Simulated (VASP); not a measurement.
# Lattice of VRu across functionals and dispersion corrections, part 2 of 3

How close do the usual functionals, with and without dispersion, come to the cell of VRu? The start is a cell from a database of measured crystal structures.

VASP 6.6.1, plane waves and PAW; the level of theory is named at each step.

Still holding for the runs below: The k-mesh is coarse for a metal.

So far. Step 2 (Relaxation with PBEsol): It ends with forces that vanish by symmetry and a pressure of -0.02 GPa. The volume lies -1.8 % from that of the database's start, which holds the thermal and zero-point expansion of its experiment. The conventional cell has a = 2.972 Å. The moments are lost on the way, which shrinks a magnet's cell; a magnetic solution may have been missed.

### Step 3. Relaxation with LDA

This step: LDA, spin-polarised from a ferromagnetic start; plane waves and PAW (V_sv, Ru_pv) (VASP 6.6.1).

LDA, the lowest rung, knows the local density alone.

The input, INCAR:

```
SYSTEM = VRu
PREC = Accurate
ENCUT = 520
EDIFF = 1E-06
NELM = 100
ISMEAR = -1
SIGMA = 0.05
LREAL = .FALSE.
ALGO = Normal
GGA = CA
NBANDS = 22
ISPIN = 2
MAGMOM = 2 1
LASPH = .TRUE.
LMAXMIX = 4
LORBIT = 11
LWAVE = .FALSE.
LCHARG = .FALSE.
KPAR = 2
IBRION = 2
NSW = 60
ISIF = 3
EDIFFG = -0.01
```

The input, POSCAR:

```
VRu
1.0
    2.9900000000      0.0000000000      0.0000000000
    0.0000000000      2.9900000000      0.0000000000
    0.0000000000      0.0000000000      2.9900000000
V Ru
1 1
Direct
    0.5000000000      0.5000000000      0.5000000000
    0.0000000000      0.0000000000      0.0000000000
```

The input, KPOINTS:

```
Automatic mesh
0
Gamma
8 8 8
0 0 0
```

Potentials, in the order of the species: V_sv and Ru_pv (PBE family, release 64).

The run is started by

```
$ mpirun -np 2 vasp_std
```

The log of the run:

```text
[banner, memory and clock lines left out]
running    2 mpi-ranks, on    1 nodes
 distrk:  each k-point on    1 cores,    2 groups
 distr:  one band on    1 cores,    1 groups

 POSCAR found type information on POSCAR V Ru
 POSCAR found :  2 types and       2 ions
 [... a notice as in an earlier step ...]

 LDA part: xc-table for (Slater(with rela. corr.)+CA(PZ))
 , standard interpolation
 POSCAR, INCAR and KPOINTS ok, starting setup
 FFT: planning ... GRIDC
 FFT: planning ... GRID_SOFT
 FFT: planning ... GRID
 WAVECAR not read
 entering main loop
       N       E                     dE             d eps       ncg     rms          rms(c)
DAV:   1     0.298373028772E+03    0.29837E+03   -0.16143E+04  3088   0.139E+03
DAV:   2    -0.163140987665E+02   -0.31469E+03   -0.30553E+03  3152   0.439E+02
DAV:   3    -0.233683035711E+02   -0.70542E+01   -0.70011E+01  3710   0.765E+01
DAV:   4    -0.234175492507E+02   -0.49246E-01   -0.49188E-01  3442   0.666E+00
DAV:   5    -0.234182043653E+02   -0.65511E-03   -0.65344E-03  3656   0.698E-01    0.261E+01
DAV:   6    -0.236221353812E+02   -0.20393E+00   -0.22550E+01  3206   0.371E+01    0.181E+01
DAV:   7    -0.219301307241E+02    0.16920E+01   -0.30534E+01  3310   0.396E+01    0.970E+00
DAV:   8    -0.211066671919E+02    0.82346E+00   -0.23183E+00  3228   0.108E+01    0.274E+00
DAV:   9    -0.210911477324E+02    0.15519E-01   -0.41416E-02  3410   0.165E+00    0.158E+00
DAV:  10    -0.210824034435E+02    0.87443E-02   -0.36987E-03  3434   0.452E-01    0.999E-01
DAV:  11    -0.210802232865E+02    0.21802E-02   -0.12873E-03  3194   0.365E-01    0.189E-01
DAV:  12    -0.210801187591E+02    0.10453E-03   -0.36133E-04  3422   0.148E-01    0.365E-02
DAV:  13    -0.210801217174E+02   -0.29583E-05   -0.17302E-05  3284   0.318E-02    0.165E-02
DAV:  14    -0.210801237758E+02   -0.20584E-05   -0.27688E-06  2646   0.119E-02    0.510E-03
DAV:  15    -0.210801239322E+02   -0.15636E-06   -0.22608E-07  1632   0.319E-03
   1 F= -.21080124E+02 E0= -.21065852E+02  d E =-.210801E+02  mag=     0.0021
 curvature:   0.00 expect dE= 0.000E+00 dE for cont linesearch  0.000E+00
 trial: gam= 0.00000 g(F)=  0.000E+00 g(S)=  0.217E+00 ort = 0.000E+00 (trialstep = 0.100E+01)
 search vector abs. value=  0.217E+00
 bond charge predicted
       N       E                     dE             d eps       ncg     rms          rms(c)
DAV:   1    -0.277612808416E+02   -0.66812E+01   -0.12799E+02  3116   0.128E+02    0.357E+01
DAV:   2    -0.213587816194E+02    0.64025E+01   -0.18028E+01  3152   0.425E+01    0.782E+00
DAV:   3    -0.216843907045E+02   -0.32561E+00   -0.73327E+00  3272   0.209E+01    0.106E+01
DAV:   4    -0.209252223967E+02    0.75917E+00   -0.48399E+00  3312   0.167E+01    0.495E+00
DAV:   5    -0.209145245881E+02    0.10698E-01   -0.11852E-01  3218   0.323E+00    0.125E+00
DAV:   6    -0.209156785360E+02   -0.11539E-02   -0.81563E-03  3212   0.961E-01    0.156E-01
DAV:   7    -0.209156969055E+02   -0.18369E-04   -0.15005E-04  3392   0.117E-01    0.109E-01
DAV:   8    -0.209156986961E+02   -0.17906E-05   -0.11823E-05  3254   0.338E-02    0.208E-02
DAV:   9    -0.209156956772E+02    0.30189E-05   -0.45391E-06  3012   0.177E-02    0.441E-03
DAV:  10    -0.209156955867E+02    0.90568E-07   -0.23088E-07  1600   0.418E-03
   2 F= -.20915696E+02 E0= -.20903915E+02  d E =0.164428E+00  mag=    -0.0000
[...]
3 F= -.21114497E+02 E0= -.21100920E+02  d E =-.343736E-01  mag=     0.0000
 curvature:  -0.14 expect dE=-0.343E-04 dE for cont linesearch -0.343E-04
 ZBRENT: interpolating
 opt :   0.3082  next Energy=   -21.114530 (dE=-0.344E-01)
 bond charge predicted
       N       E                     dE             d eps       ncg     rms          rms(c)
DAV:   1    -0.211151092629E+02   -0.61136E-03   -0.10432E-02  3116   0.119E+00    0.246E-01
DAV:   2    -0.211145633409E+02    0.54592E-03   -0.19916E-03  3116   0.410E-01    0.645E-02
DAV:   3    -0.211146383720E+02   -0.75031E-04   -0.10732E-03  3224   0.226E-01    0.106E-01
DAV:   4    -0.211145315872E+02    0.10678E-03   -0.52811E-04  3304   0.155E-01    0.231E-02
DAV:   5    -0.211145322670E+02   -0.67973E-06   -0.56197E-06  3160   0.190E-02
   4 F= -.21114532E+02 E0= -.21100973E+02  d E =-.344083E-01  mag=     0.0000
 curvature:  -0.13 expect dE=-0.195E-06 dE for cont linesearch -0.195E-06
 trial: gam=-0.00263 g(F)=  0.805E-65 g(S)=  0.151E-05 ort = 0.573E-03 (trialstep = 0.862E+00)
 search vector abs. value=  0.110E-09
 reached required accuracy - stopping structural energy minimisation
```

It took 33 s on 2 MPI ranks of Intel Xeon Platinum 8259CL at 2.50GHz (Skylake/Cascade Lake), shared host; peak memory 0.31 GiB.

Parts of OUTCAR (step 3):

```text
The static configuration has the point symmetry O_h .

 Found     35 irreducible k-points:

   NELECT =      27.0000    total number of electrons

 E-fermi :  12.5029

 spin component 1
 k-point     1 :       0.0000    0.0000    0.0000
  band No.  band energies     occupation
    ...
      9       6.3892      1.00000
     10       6.3892      1.00000
     11      10.2341      1.00000
     12      10.2341      1.00000
     13      10.2341      1.00000
     14      13.1276      0.00000
     15      13.1276      0.00000
     16      14.8641      0.00000
     17      14.8641      0.00000
     18      14.8641      0.00000
    ...

 k-point     2 :       0.1250    0.0000    0.0000
  band No.  band energies     occupation
    ...
      9       6.5582      1.00000
     10       6.6575      1.00000
     11      10.1905      1.00000
     12      10.1905      1.00000
     13      10.3602      1.00000
     14      12.8198      0.00176
     15      13.2400      0.00000
     16      14.3159      0.00000
     17      14.3159      0.00000
     18      14.6743      0.00000
    ...

 k-point     3 :       0.2500    0.0000    0.0000
  band No.  band energies     occupation
    ...
     10       7.3599      1.00000
     11      10.1091      1.00000
     12      10.1091      1.00000
     13      10.7171      1.00000
     14      12.0114      0.99995
     15      13.2619      0.00000
     16      13.2619      0.00000
     17      13.5354      0.00000
     18      14.1661      0.00000
     19      18.5241      0.00000
    ...

 k-point     4 :       0.3750    0.0000    0.0000
  band No.  band energies     occupation
    ...
     12      10.0735      1.00000
     13      11.0149      1.00000
     14      11.2137      1.00000
     15      12.3862      0.91160
     16      12.3862      0.91159
     17      13.5214      0.00000
     18      13.9265      0.00000
     19      16.2645      0.00000
     20      22.2410      0.00000
     21      27.8907      0.00000
    ...

  Total       -0.0045648     -0.0045648     -0.0045648      0.0000000     -0.0000000     -0.0000000
  in kB       -0.2844570     -0.2844570     -0.2844570      0.0000000     -0.0000000     -0.0000000
  external PRESSURE =      -0.2844570 kB  Pullay stress =       0.0000000 kB

  energy-cutoff  :      520.00
  volume of cell :       25.71
      direct lattice vectors                 reciprocal lattice vectors
     2.951465751 -0.000000000  0.000000000     0.338814706  0.000000000  0.000000000
    -0.000000000  2.951465751  0.000000000     0.000000000  0.338814706  0.000000000
     0.000000000 -0.000000000  2.951465751    -0.000000000 -0.000000000  0.338814706

 POSITION                                       TOTAL-FORCE (eV/Angst)
 -----------------------------------------------------------------------------------
      1.47573      1.47573      1.47573        -0.000000     -0.000000      0.000000
      0.00000      0.00000      0.00000         0.000000      0.000000      0.000000
 -----------------------------------------------------------------------------------
    total drift:                                0.000000      0.000000     -0.000000

  FREE ENERGIE OF THE ION-ELECTRON SYSTEM (eV)
  ---------------------------------------------------
  free  energy   TOTEN  =       -21.1145322670 eV

  energy  without entropy=      -21.0874142374  energy(sigma->0) =      -21.10097325

 total charge
# of ion       s       p       d       tot
------------------------------------------
    1        2.346   6.285   3.086  11.717
    2        0.420   6.325   6.051  12.796
--------------------------------------------------
tot          2.766  12.610   9.136  24.513

 magnetization (x)
# of ion       s       p       d       tot
------------------------------------------
    1       -0.000  -0.000   0.000   0.000
    2        0.000   0.000   0.000   0.000
--------------------------------------------------
tot         -0.000  -0.000   0.000   0.000

[... 8 parts as in an earlier step ...]

[... 5 further parts left out ...]
```

The PAW data sets were made with PBE, though LDA sets exist; this is a small mismatch.

Relaxation path:

| step | energy less that of the first step (eV) | largest force (eV/Å) | pressure (GPa) | volume (Å³) |
| --- | --- | --- | --- | --- |
| 1 | 0.0000 | 0.0000 | -10.39 | 26.73 |
| 2 | 0.1644 | 0.0000 | 31.51 | 23.52 |
| 3 | -0.0344 | 0.0000 | -0.37 | 25.74 |
| 4 | -0.0344 | 0.0000 | -0.03 | 25.71 |

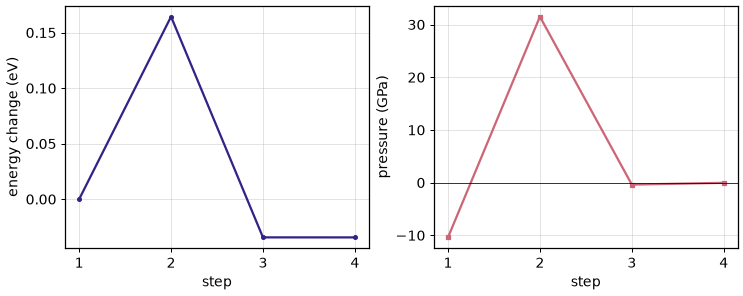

Energy and pressure along the relaxation.

```
conventional cell, symmetrised  before  after  change
                         a (Å)   2.990  2.951  -1.3 %
                         b (Å)   2.990  2.951  -1.3 %
                         c (Å)   2.990  2.951  -1.3 %
              volume (Å³/atom)   13.37  12.86  -3.8 %
```

The relaxed structure:

```cif
data_structure
_symmetry_space_group_name_H-M 'P 1'
_symmetry_Int_Tables_number 1
_cell_length_a 2.9515
_cell_length_b 2.9515
_cell_length_c 2.9515
_cell_angle_alpha 90.000
_cell_angle_beta 90.000
_cell_angle_gamma 90.000
_cell_volume 25.71
loop_
_atom_site_label
_atom_site_type_symbol
_atom_site_fract_x
_atom_site_fract_y
_atom_site_fract_z
_atom_site_occupancy
V1 V 0.50000 0.50000 0.50000 1
Ru2 Ru 0.00000 0.00000 0.00000 1
```

This step gave:

| Item | Value |
| --- | --- |
| free energy (TOTEN) | -21.11 eV |
| energy at zero smearing | -21.10 eV |
| Fermi energy | 12.50 eV |
| pressure | -0.02845 GPa |
| SCF cycles over all ionic steps | 40 |

It ends at 12.86 Å³/atom, -3.8 % from the start, with -0.03 GPa left. The conventional cell has a = 2.951 Å. The moments are lost on the way, which shrinks a magnet's cell; a magnetic solution may have been missed.

### Step 4. Relaxation with PBE

This step: PBE, spin-polarised from a ferromagnetic start; plane waves and PAW (V_sv, Ru_pv) (VASP 6.6.1).

PBE, the usual starting point, adds the gradient of the density.

INCAR, as its differences from that of step 3:

```diff
@@ -9,3 +9,3 @@
 ALGO = Normal
-GGA = CA
+GGA = PE
 NBANDS = 22
```

POSCAR is that of step 3.

KPOINTS is that of step 3.

The run is started by

```
$ mpirun -np 2 vasp_std
```

The log of the run:

```text
[banner, memory and clock lines left out]
running    2 mpi-ranks, on    1 nodes
[...]
LDA part: xc-table for (Slater+PW92), standard interpolation
 POSCAR, INCAR and KPOINTS ok, starting setup
[...]
entering main loop
       N       E                     dE             d eps       ncg     rms          rms(c)
DAV:   1     0.300124811127E+03    0.30012E+03   -0.16241E+04  3104   0.139E+03
DAV:   2    -0.135761747569E+02   -0.31370E+03   -0.30456E+03  3146   0.439E+02
DAV:   3    -0.205851758188E+02   -0.70090E+01   -0.69582E+01  3704   0.764E+01
DAV:   4    -0.206351136260E+02   -0.49938E-01   -0.49888E-01  3484   0.672E+00
[...]
DAV:  18    -0.186764806889E+02   -0.21169E-04   -0.47142E-04  3242   0.106E-01    0.568E-03
DAV:  19    -0.186764832062E+02   -0.25173E-05   -0.11693E-05  3218   0.232E-02    0.646E-03
DAV:  20    -0.186764838427E+02   -0.63655E-06   -0.24662E-06  1826   0.752E-03
   1 F= -.18676484E+02 E0= -.18662637E+02  d E =-.186765E+02  mag=     0.0039
[...]
DAV:   9    -0.186591220834E+02   -0.55760E-06   -0.42883E-06  3188   0.208E-02
   2 F= -.18659122E+02 E0= -.18644106E+02  d E =0.173618E-01  mag=     0.0106
 trial-energy change:    0.017362  1 .order    0.016041   -0.033269    0.065350
 step:   0.3199(harm=  0.3373)  dis= 0.00000  next Energy=   -18.681761 (dE=-0.528E-02)
[...]
N       E                     dE             d eps       ncg     rms          rms(c)
DAV:   1    -0.191833830453E+02   -0.52426E+00   -0.90930E+00  3164   0.342E+01    0.703E+00
DAV:   2    -0.187320622206E+02    0.45132E+00   -0.18619E+00  3140   0.118E+01    0.259E+00
DAV:   3    -0.188490779812E+02   -0.11702E+00   -0.17167E+00  3248   0.814E+00    0.428E+00
DAV:   4    -0.186804650220E+02    0.16861E+00   -0.85478E-01  3280   0.580E+00    0.783E-01
[...]
DAV:   8    -0.186817504910E+02    0.55746E-05   -0.69635E-07  2272   0.823E-03    0.782E-03
DAV:   9    -0.186817490065E+02    0.14845E-05   -0.40893E-07  1636   0.610E-03    0.306E-03
DAV:  10    -0.186817492868E+02   -0.28034E-06   -0.13081E-07  1594   0.344E-03
   3 F= -.18681749E+02 E0= -.18667568E+02  d E =-.526544E-02  mag=     0.0066
[...]
reached required accuracy - stopping structural energy minimisation
```

The job ended after 38 s (2 MPI ranks; peak memory 0.33 GiB; 74 s of CPU time).

From OUTCAR (step 4):

```text
  Total       -0.0014595     -0.0014595     -0.0014595      0.0000000      0.0000000      0.0000000
  in kB       -0.0861219     -0.0861219     -0.0861219      0.0000000      0.0000000      0.0000000
  external PRESSURE =      -0.0861219 kB  Pullay stress =       0.0000000 kB

 POSITION                                       TOTAL-FORCE (eV/Angst)
 -----------------------------------------------------------------------------------
      1.50282      1.50282      1.50282        -0.000000      0.000000      0.000000
      0.00000      0.00000      0.00000         0.000000      0.000000      0.000000
 -----------------------------------------------------------------------------------
    total drift:                                0.000000      0.000000     -0.000000

  FREE ENERGIE OF THE ION-ELECTRON SYSTEM (eV)
  ---------------------------------------------------
  free  energy   TOTEN  =       -18.6817492868 eV

  energy  without entropy=      -18.6533872095  energy(sigma->0) =      -18.66756825

 magnetization (x)
# of ion       s       p       d       tot
------------------------------------------
    1        0.000   0.000   0.006   0.006
    2       -0.000   0.000  -0.000  -0.000
--------------------------------------------------
tot          0.000   0.000   0.006   0.006

[... 2 parts as in an earlier step ...]

[... 2 further parts left out ...]
[key lines of the parts left out:]
E-fermi :  11.9300
```

The steps of the relaxation:

| step | energy less that of the first step (eV) | largest force (eV/Å) | pressure (GPa) | volume (Å³) |
| --- | --- | --- | --- | --- |
| 1 | 0.0000 | 0.0000 | 4.06 | 26.73 |
| 2 | 0.0174 | 0.0000 | -7.60 | 28.06 |
| 3 | -0.0053 | 0.0000 | -0.01 | 27.15 |

| conventional cell, symmetrised | before | after | change |
| --- | --- | --- | --- |
| a (Å) | 2.990 | 3.006 | +0.5 % |
| b (Å) | 2.990 | 3.006 | +0.5 % |
| c (Å) | 2.990 | 3.006 | +0.5 % |
| volume (Å³/atom) | 13.37 | 13.58 | +1.6 % |

Final coordinates:

```xyz
2
Lattice="3.0056 0.0000 0.0000 0.0000 3.0056 0.0000 0.0000 0.0000 3.0056" Properties=species:S:1:pos:R:3 pbc="T T T"
V     1.5028    1.5028    1.5028
Ru    0.0000    0.0000    0.0000
```

It ends at 13.58 Å³/atom, +1.6 % from the start, with -0.01 GPa left. The conventional cell has a = 3.006 Å. The moments are lost on the way, which shrinks a magnet's cell; a magnetic solution may have been missed.

(Continued in part 3 of 3.)

[Lines on the potential files, build, host, timing and source positions are cut from VASP's logs without a mark.]

[Logs are printed without paths, hosts, clocks, repeated set-up lines and the standing remarks that a program may print on its own settings, such as how far it seeks lower states.]

[Hosts, paths, dates, database ids (printed as entryN), source tags and the programs' standing remarks are cut or masked in the printed files.]

[A measured line is paired with the nearest computed mode of its activity, which favours agreement.]

[In band tables of VASP the shares of atoms and orbitals are scaled to a sum of 1 inside the atoms' spheres.]
